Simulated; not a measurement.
# Run report: B16N15 (charge +1), geometry relaxation (part 1 of 3)

System: B16N15 (defect cell, 31 atoms in the cell, total charge +1).
Method: DFT PBE+D3(BJ), scalar-relativistic, plane waves, PAW, no spin polarisation.

The structure derives from a Materials Project entry. It belongs to a series of runs on one base structure; here: N vacancy (site a), charge +1, atoms relaxed at the host's cell. Figures and captions count atoms from 1; the log counts them from 0 in places.

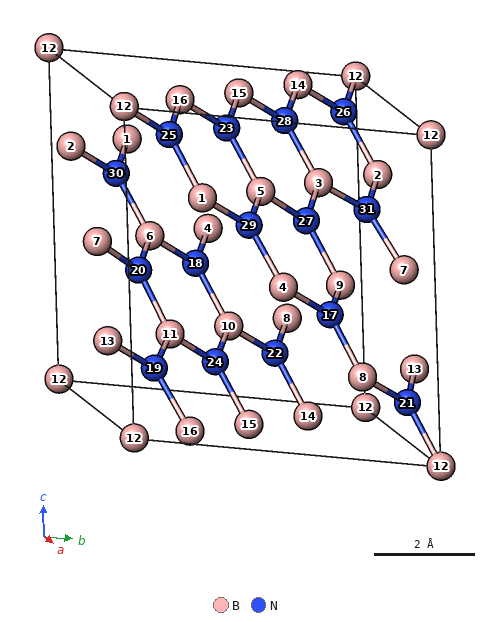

**Figure 1.** The input geometry (ball-and-stick view of the cell of the calculation, seen slightly off an axis; atoms are numbered from 1 in the order of the input). An atom can appear more than once, as a periodic image. Near neighbours in the periodic cell (some may lie outside the picture): B has 3 N at 1.44 to 1.48 Å; B has 2 N at 1.43 to 1.47 Å; N has 3 B at 1.43 to 1.48 Å.

Input
```yaml
crystal:
  lattice:
    - [0.0, 5.7876219412, -3.2948837568]
    - [5.0122276286, -2.8938109706, -3.2948837569]
    - [-5.0122276286, -2.8938109706, -3.2948837569]
  atoms:
    - { symbol: B, position: [-0.0033255563, 0.2486197781, 0.7473789629] }
    - { symbol: B, position: [0.2528448594, 0.0026677104, 0.7503966769] }
    - { symbol: B, position: [0.4984204795, 0.7494842076, 0.7477485628] }
    - { symbol: B, position: [-0.0004504975, 0.5038570443, 0.5002232264] }
    - { symbol: B, position: [0.7460272979, 0.5000729066, 0.7438821046] }
    - { symbol: B, position: [0.2529304906, 0.251709074, 0.501521503] }
    - { symbol: B, position: [0.5245269734, 0.0143545369, 0.5120693336] }
    - { symbol: B, position: [0.0041505037, 0.7524794922, 0.2512307748] }
    - { symbol: B, position: [0.7355130546, 0.7538677278, 0.481011507] }
    - { symbol: B, position: [0.2513983792, 0.5011827828, 0.250156841] }
    - { symbol: B, position: [0.4985051296, 0.2490504112, 0.2483428924] }
    - { symbol: B, position: [-0.0004934787, 0.0013922059, 0.0025197901] }
    - { symbol: B, position: [0.7350361008, -0.012158796, 0.2477566899] }
    - { symbol: B, position: [0.2513342407, 0.7513085421, -0.0001196003] }
    - { symbol: B, position: [0.4975478466, 0.4980062344, -0.0032181054] }
    - { symbol: B, position: [0.7460524902, 0.2451279672, -0.0011527018] }
    - { symbol: "N", position: [0.9158199175, 0.6740228563, 0.4169185399] }
    - { symbol: "N", position: [0.1678173726, 0.4189159402, 0.4174735427] }
    - { symbol: "N", position: [0.6597379091, 0.15552057, 0.1660083681] }
    - { symbol: "N", position: [0.425973268, 0.1700879117, 0.4215613607] }
    - { symbol: "N", position: [0.9157429581, 0.9180501044, 0.1726197102] }
    - { symbol: "N", position: [0.1698631959, 0.6691910711, 0.1679599547] }
    - { symbol: "N", position: [0.6643414652, 0.4146944737, 0.9134625115] }
    - { symbol: "N", position: [0.4148681036, 0.4144508921, 0.1638718139] }
    - { symbol: "N", position: [0.9151818417, 0.16611633, 0.9169226582] }
    - { symbol: "N", position: [0.1677237449, 0.9185892194, 0.9175653999] }
    - { symbol: "N", position: [0.6597347609, 0.6672448865, 0.654293333] }
    - { symbol: "N", position: [0.4147792165, 0.6650029512, 0.9131349959] }
    - { symbol: "N", position: [0.9151886316, 0.4181807718, 0.6648935435] }
    - { symbol: "N", position: [0.1680233291, 0.1686379408, 0.6674065006] }
    - { symbol: "N", position: [0.425856852, 0.9226848323, 0.6687777374] }
  host:
    lattice:
      - [1.2530569071, 0.7234527426, 3.2948837568]
      - [-1.2530569071, 0.7234527426, 3.2948837568]
      - [0.0, -1.4469054853, 3.2948837568]
    atoms:
      - { symbol: B, position: [0.9996975441, 0.9996975441, 0.9996975441] }
      - { symbol: "N", position: [0.3327354559, 0.3327354559, 0.3327354559] }
total_charge: 1
basis:
  ecutwfc: 420
  xc_grid: 2
kpoints:
  mp_grid: { grid: [2, 2, 2], shift: [0.5, 0.5, 0.5] }
hamiltonian:
  xc: pbe
  dispersion: d3bj
scf:
  occupations: { method: gaussian, width: 0.01 }
output:
  forces: true
  stress: false
  eigenvalues: true
  charged_corrections:
    defect_position: [0.66726454, 0.91726454, 0.41726454]
    epsilon: [[6.5997, 0.0, 0.0], [0.0, 6.5997, 0.0], [0.0, 0.0, 3.0904]]
  write_density: true
  write_potential: true
  elf: true
  volumetric_format: npy
relax:
  adjacent_minimum: "off"
  f_tol: 0.025
  max_steps: 45
```

Command:
```bash
dft run input.yaml --threads 4 --pin off --max-ram 10240MiB --backend cpu --events-out ev --progress --plain --runs-dir out
```

What the program printed
```
Engine: dft, x86_64-unknown-linux-gnu
Pseudopotentials: kind: paw
Pseudopotential: B, paw, valence charge 3, recommended cutoff 420 eV (normal), B.paw
Pseudopotential: N, paw, valence charge 5, recommended cutoff 420 eV (normal), N.paw
Functional definition: PBE
  parameter kappa = 0.804
  parameter beta = 0.06672455060314922
  exchange = pbe_x(kappa = kappa, mu = beta*pi^2/3)
  correlation = pbe_c(beta = beta)
Crystal: 31 atoms, lattice volume = 286.743 Å³
Basis set: ecut = 420 eV, 5603 PW (Γ), exchange–correlation on 90×90×90 points (8 copies of the dense FFT grid, shifted against one another)
Bands: 92, of which v1, the nominal top of the filled ones, is band 61 counted from 1 (60 counted from 0)
Symmetry: 1 space group operations
Space group: P1 (ITA 1), of the structure as read, at distance tolerance 6.6e-5 Å
k-points: 4 of 8 (time reversal used)
Non-local potential: B, projectors of the file, l = 0: 2, l = 1: 2, l = 2: 1
Non-local potential: N, projectors of the file, l = 0: 2, l = 1: 2, l = 2: 1
PAW form: soft (Blöchl's): semilocal exchange-correlation on the pseudo side does not see the compensation charge
PAW one-centre angular grid: B, 110 points (default); XC on 64 Gauss nodes
PAW one-centre angular grid: N, 110 points (default); XC on 64 Gauss nodes
Initial density: superposition of atomic densities (neutral atoms scaled as one to the charged cell's electrons: chi_scale 0, normalization atom), corrected by the library's trained network
Initial wavefunctions: pseudopotential atomic-orbital guess
Functional: x = pbe(κ = 0.804, μ = 0.2195149727645171), c = pbe(β = 0.06672455060314922)
SCF iter   1: F=—  HF=-8298.735445 eV  |F-HF|=—  |Δ(HF+E_count)|=         —  Δρ=1.33e-2  dr2=1.01e0  ethr=1.77e-3  ⟨swp⟩=6.2  Hψ=1735  notcnv=0  defer=44
preconditioner: auto → Resta (q_TF=auto, 2.366 Å⁻¹)  ε∞=3.5  [insulator: Δε(μ)=3.204 eV  Ē_g=15.204 eV  σ=0.010 eV  W_gap=1.00  n_scr=74 (ndim 8)  ℏωp=24.2 eV  f_vac=0.000  D(μ)=0.00/eV (n_scr^D=0)  ε∞_Penn≈3.5]
SCF iter   2: F=—  HF=-8298.472204 eV  |F-HF|=—  |Δ(HF+E_count)|=   2.63e-1  Δρ=4.28e-3  dr2=1.07e-1  ethr=8.31e-4  ⟨swp⟩=3.2  Hψ=601  notcnv=0  defer=91
SCF iter   3: F=—  HF=-8298.445857 eV  |F-HF|=—  |Δ(HF+E_count)|=   2.63e-2  Δρ=2.06e-3  dr2=1.84e-2  ethr=8.75e-5  ⟨swp⟩=3.2  Hψ=461  notcnv=0  defer=91
SCF iter   4: F=—  HF=-8298.441893 eV  |F-HF|=—  |Δ(HF+E_count)|=   3.96e-3  Δρ=6.26e-4  dr2=1.12e-3  ethr=1.51e-5  ⟨swp⟩=3.2  Hψ=512  notcnv=0  defer=91
SCF iter   5: F=—  HF=-8298.441973 eV  |F-HF|=—  |Δ(HF+E_count)|=   8.00e-5  Δρ=1.67e-4  dr2=8.61e-5  ethr=9.18e-7  ⟨swp⟩=2.0  Hψ=552  notcnv=0  defer=91
SCF iter   6: F=—  HF=-8298.442039 eV  |F-HF|=—  |Δ(HF+E_count)|=   6.67e-5  Δρ=1.11e-4  dr2=3.16e-5  ethr=1.28e-8  ⟨swp⟩=23.5  Hψ=4185  notcnv=0
SCF iter   7: F=-8298.442039 eV  HF=-8298.442039 eV  |F-HF|=6.47e-7  |Δ(HF+E_count)|=   7.24e-7  Δρ=1.74e-5  dr2=9.70e-7  ethr=1.28e-8  ⟨swp⟩=13.0  Hψ=3212  notcnv=0
SCF 1 converged in 7 iterations: F = -8298.442039 eV  dr2 = 9.70e-7
  greatest PAW one-centre occupation: 0.797 electrons in one spin orbital (limit 2), on the N atom at site 21 (counted from 0), in its partial waves of l = 0
relax step   1: F+E_penalty+E_count = -8298.44203939 eV  Δ(F+E_penalty+E_count) = +0.000e0 eV  max|allowed force component| = 2.127e0 eV/Å  Δτ_max = 0.0000 Å  (7 SCF iters, dr2 threshold 1.56e-5 eV, accepted)
Initial density: handed on by an earlier stage of this run
Initial wavefunctions: those handed on with the density
iter 1 solved again at ethr=6.41e-5 eV; its pass at ethr=3.10e-3 eV (dr2=7.81e-2 eV) is discarded
SCF iter   1: F=—  HF=-8298.735822 eV  |F-HF|=—  |Δ(HF+E_count)|=         —  Δρ=7.61e-3  dr2=7.89e-2  ethr=6.41e-5  ⟨swp⟩=2.0  Hψ=1367  notcnv=0  defer=91
preconditioner: auto → Resta (q_TF=auto, 2.366 Å⁻¹)  ε∞=3.6  [insulator: Δε(μ)=3.136 eV  Ē_g=15.123 eV  σ=0.010 eV  W_gap=1.00  n_scr=74 (ndim 8)  ℏωp=24.2 eV  f_vac=0.002  D(μ)=0.00/eV (n_scr^D=0)  ε∞_Penn≈3.6]
SCF iter   2: F=—  HF=-8298.739830 eV  |F-HF|=—  |Δ(HF+E_count)|=   4.01e-3  Δρ=4.03e-3  dr2=2.11e-2  ethr=6.41e-5  ⟨swp⟩=2.8  Hψ=446  notcnv=0  defer=91
SCF iter   3: F=—  HF=-8298.746791 eV  |F-HF|=—  |Δ(HF+E_count)|=   6.96e-3  Δρ=1.02e-3  dr2=2.58e-3  ethr=1.73e-5  ⟨swp⟩=3.0  Hψ=516  notcnv=0  defer=91
SCF iter   4: F=—  HF=-8298.746744 eV  |F-HF|=—  |Δ(HF+E_count)|=   4.75e-5  Δρ=2.33e-4  dr2=2.43e-4  ethr=2.11e-6  ⟨swp⟩=2.0  Hψ=545  notcnv=0  defer=91
SCF iter   5: F=—  HF=-8298.746878 eV  |F-HF|=—  |Δ(HF+E_count)|=   1.34e-4  Δρ=7.26e-5  dr2=2.01e-5  ethr=1.99e-7  ⟨swp⟩=2.0  Hψ=460  notcnv=0  defer=91
SCF iter   6: F=-8298.746889 eV  HF=-8298.746889 eV  |F-HF|=8.55e-7  |Δ(HF+E_count)|=   1.14e-5  Δρ=3.63e-5  dr2=3.57e-6  ethr=1.65e-8  ⟨swp⟩=21.8  Hψ=3897  notcnv=0
SCF 2 converged in 6 iterations: F = -8298.746889 eV  dr2 = 3.57e-6
relax step   2: F+E_penalty+E_count = -8298.74688863 eV  Δ(F+E_penalty+E_count) = -3.048e-1 eV  max|allowed force component| = 1.208e0 eV/Å  Δτ_max = 0.1948 Å  (6 SCF iters, dr2 threshold 1.00e-4 eV, accepted)
SCF iter   1: F=—  HF=-8298.922373 eV  |F-HF|=—  |Δ(HF+E_count)|=         —  Δρ=7.94e-3  dr2=1.59e-1  ethr=2.58e-4  ⟨swp⟩=5.0  Hψ=848  notcnv=0  defer=91
preconditioner: auto → Resta (q_TF=auto, 2.366 Å⁻¹)  ε∞=3.5  [insulator: Δε(μ)=3.423 eV  Ē_g=15.193 eV  σ=0.010 eV  W_gap=1.00  n_scr=74 (ndim 8)  ℏωp=24.2 eV  f_vac=0.001  D(μ)=0.00/eV (n_scr^D=0)  ε∞_Penn≈3.5]
SCF iter   2: F=—  HF=-8298.880412 eV  |F-HF|=—  |Δ(HF+E_count)|=   4.20e-2  Δρ=3.74e-3  dr2=2.97e-2  ethr=1.30e-4  ⟨swp⟩=3.0  Hψ=641  notcnv=0  defer=91
SCF iter   3: F=—  HF=-8298.873656 eV  |F-HF|=—  |Δ(HF+E_count)|=   6.76e-3  Δρ=7.69e-4  dr2=1.20e-3  ethr=2.43e-5  ⟨swp⟩=3.0  Hψ=523  notcnv=0  defer=91
SCF iter   4: F=—  HF=-8298.873684 eV  |F-HF|=—  |Δ(HF+E_count)|=   2.88e-5  Δρ=2.53e-4  dr2=1.79e-4  ethr=9.82e-7  ⟨swp⟩=2.0  Hψ=524  notcnv=0  defer=91
SCF iter   5: F=-8298.873746 eV  HF=-8298.873737 eV  |F-HF|=9.06e-6  |Δ(HF+E_count)|=   5.24e-5  Δρ=6.27e-5  dr2=1.57e-5  ethr=7.47e-8  ⟨swp⟩=20.5  Hψ=3458  notcnv=0
SCF 3 converged in 5 iterations: F = -8298.873746 eV  dr2 = 1.57e-5
  greatest PAW one-centre occupation: 0.797 electrons in one spin orbital (limit 2), on the N atom at site 28 (counted from 0), in its partial waves of l = 0
relax step   3: F+E_penalty+E_count = -8298.87374591 eV  Δ(F+E_penalty+E_count) = -1.269e-1 eV  max|allowed force component| = 2.496e-1 eV/Å  Δτ_max = 0.0697 Å  (5 SCF iters, dr2 threshold 9.12e-5 eV, accepted)
SCF iter   1: F=—  HF=-8298.878914 eV  |F-HF|=—  |Δ(HF+E_count)|=         —  Δρ=1.08e-3  dr2=2.92e-3  ethr=2.59e-5  ⟨swp⟩=3.0  Hψ=766  notcnv=0  defer=91
preconditioner: auto → Resta (q_TF=auto, 2.366 Å⁻¹)  ε∞=3.6  [insulator: Δε(μ)=3.407 eV  Ē_g=15.167 eV  σ=0.010 eV  W_gap=1.00  n_scr=74 (ndim 8)  ℏωp=24.2 eV  f_vac=0.000  D(μ)=0.00/eV (n_scr^D=0)  ε∞_Penn≈3.6]
SCF iter   2: F=—  HF=-8298.878131 eV  |F-HF|=—  |Δ(HF+E_count)|=   7.83e-4  Δρ=5.14e-4  dr2=4.87e-4  ethr=2.39e-6  ⟨swp⟩=2.2  Hψ=609  notcnv=0  defer=91
SCF iter   3: F=—  HF=-8298.878060 eV  |F-HF|=—  |Δ(HF+E_count)|=   7.10e-5  Δρ=1.15e-4  dr2=2.35e-5  ethr=4.00e-7  ⟨swp⟩=2.0  Hψ=447  notcnv=0  defer=91
SCF iter   4: F=-8298.878062 eV  HF=-8298.878063 eV  |F-HF|=2.54e-7  |Δ(HF+E_count)|=   2.86e-6  Δρ=3.48e-5  dr2=3.60e-6  ethr=3.19e-9  ⟨swp⟩=17.8  Hψ=3193  notcnv=0
SCF 4 converged in 4 iterations: F = -8298.878062 eV  dr2 = 3.60e-6
  Residual-converged pass: ⟨swp⟩=1.0  Hψ=384  notcnv=0  max |occ|·‖R‖ = 6.9e-9 eV (tolerance 1.0e-8 eV)  dr2=3.60e-6  dr2_onsite=1.03e-7  max |Δocc| = 0.0e0
  greatest PAW one-centre occupation: 0.797 electrons in one spin orbital (limit 2), on the N atom at site 29 (counted from 0), in its partial waves of l = 0
relax step   4: F+E_penalty+E_count = -8298.87806243 eV  Δ(F+E_penalty+E_count) = -4.317e-3 eV  max|allowed force component| = 1.441e-2 eV/Å  Δτ_max = 0.0102 Å  (4 SCF iters, dr2 threshold 3.89e-6 eV, accepted)
iter 1 solved again at ethr=2.94e-9 eV; its pass at ethr=3.10e-3 eV (dr2=3.59e-6 eV) is discarded
SCF iter   1: F=—  HF=-8298.878060 eV  |F-HF|=—  |Δ(HF+E_count)|=         —  Δρ=3.48e-5  dr2=3.59e-6  ethr=2.94e-9  ⟨swp⟩=1.0  Hψ=880  notcnv=0
preconditioner: auto → Resta (q_TF=auto, 2.366 Å⁻¹)  ε∞=3.5  [insulator: Δε(μ)=3.400 eV  Ē_g=15.168 eV  σ=0.010 eV  W_gap=1.00  n_scr=74 (ndim 8)  ℏωp=24.2 eV  f_vac=0.000  D(μ)=0.00/eV (n_scr^D=0)  ε∞_Penn≈3.5]
SCF iter   2: F=—  HF=-8298.878063 eV  |F-HF|=—  |Δ(HF+E_count)|=   2.56e-6  Δρ=1.77e-5  dr2=1.04e-6  ethr=2.94e-9  ⟨swp⟩=2.0  Hψ=423  notcnv=0
SCF iter   3: F=—  HF=-8298.878063 eV  |F-HF|=—  |Δ(HF+E_count)|=   4.92e-7  Δρ=7.87e-6  dr2=2.30e-7  ethr=8.53e-10  ⟨swp⟩=2.0  Hψ=398  notcnv=0
SCF iter   4: F=-8298.878064 eV  HF=-8298.878064 eV  |F-HF|=5.64e-9  |Δ(HF+E_count)|=   1.31e-7  Δρ=1.33e-6  dr2=3.83e-9  ethr=8.20e-11  ⟨swp⟩=10.2  Hψ=2177  notcnv=0
SCF 5 converged in 4 iterations: F = -8298.878064 eV  dr2 = 3.83e-9
relax step   5: F+E_penalty+E_count = -8298.87806359 eV  Δ(F+E_penalty+E_count) = -1.163e-6 eV  max|allowed force component| = 1.424e-2 eV/Å  Δτ_max = 0.0000 Å  (4 SCF iters, accepted)
```

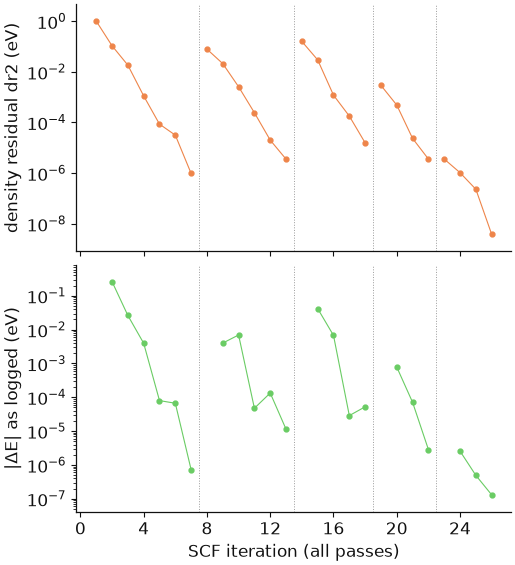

**Figure 2.** Convergence of the self-consistent field: density residual dr2 and size of the energy change against the SCF iteration. The dotted lines part the SCF passes of the relaxation: geometry steps, rejected trials and re-solves on a re-selected basis. The 5 passes take 4 to 7 iterations each, 26 in all.

Cost: the PBE+D3(BJ) relaxation behind this (31 atoms in its input) needed 25 s (wall time) on 4 threads of AMD EPYC 7R43 (Zen 3), with a peak memory of 0.82 GiB. The machine was shared with other jobs. The program was a development build.
